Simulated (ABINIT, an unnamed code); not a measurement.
# One crystal, two programs: phonons of Zr

Zirconium (Zr) in the hexagonal space group P6₃/mmc, a = 3.235 Å and c = 5.165 Å. All runs use PBE.

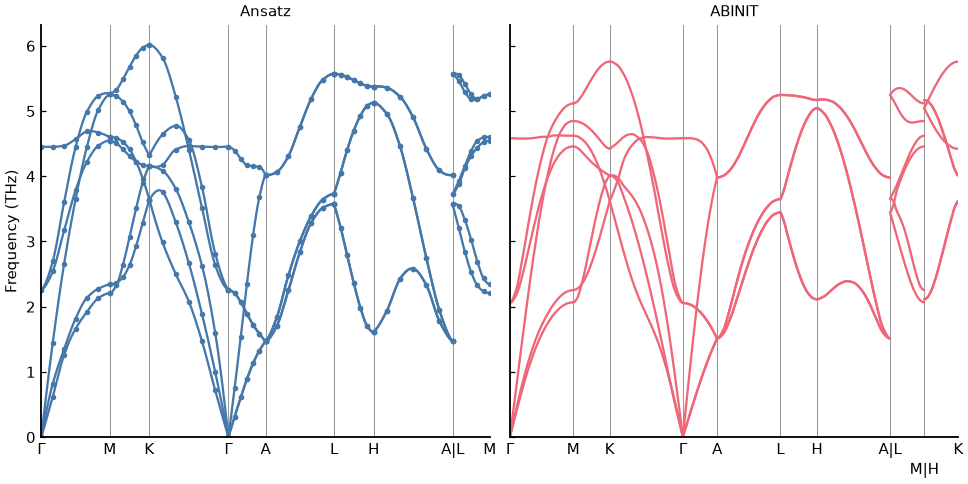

| branch at M | unnamed code (THz) | ABINIT (THz) |
| --- | --- | --- |
| 1 | 2.21 | 2.07 |
| 2 | 2.34 | 2.25 |
| 3 | 4.55 | 4.46 |
| 4 | 4.60 | 4.62 |
| 5 | 5.26 | 4.85 |
| 6 | 5.27 | 5.12 |

The programs don't agree on all branches. The largest difference at the labelled points that lie on all the meshes is 0.41 THz, at M between the unnamed code and ABINIT: 6.8 % of the highest frequency. Besides the program, at least the pseudopotentials, the smearing, the cutoffs, the k-point meshes and the mesh or supercell behind the force constants differ between the runs. At points that aren't on all the meshes interpolation adds differences of its own. The plot alone doesn't tell which run is closer to the truth.

Unless a measurement is named, the values are calculated.

Measured cost of this study's runs, whether or not they are used above (PBE, Zr, 2 atoms), on shared hosts:

| program | run | k-mesh | cutoff | q-mesh | dense mesh | hardware | wall time |
| --- | --- | --- | --- | --- | --- | --- | --- |
| unnamed code | DFPT phonons and electron-phonon coupling | 18×18×12 | 420 eV | 6×6×4 | 36×36×20 | 1 × NVIDIA GB200 (shared by up to 2 runs) with 16 threads of Arm Neoverse V2 | 4.6 min |

Each time is that of one step. Some steps read the files of earlier runs, which need not all be listed here.
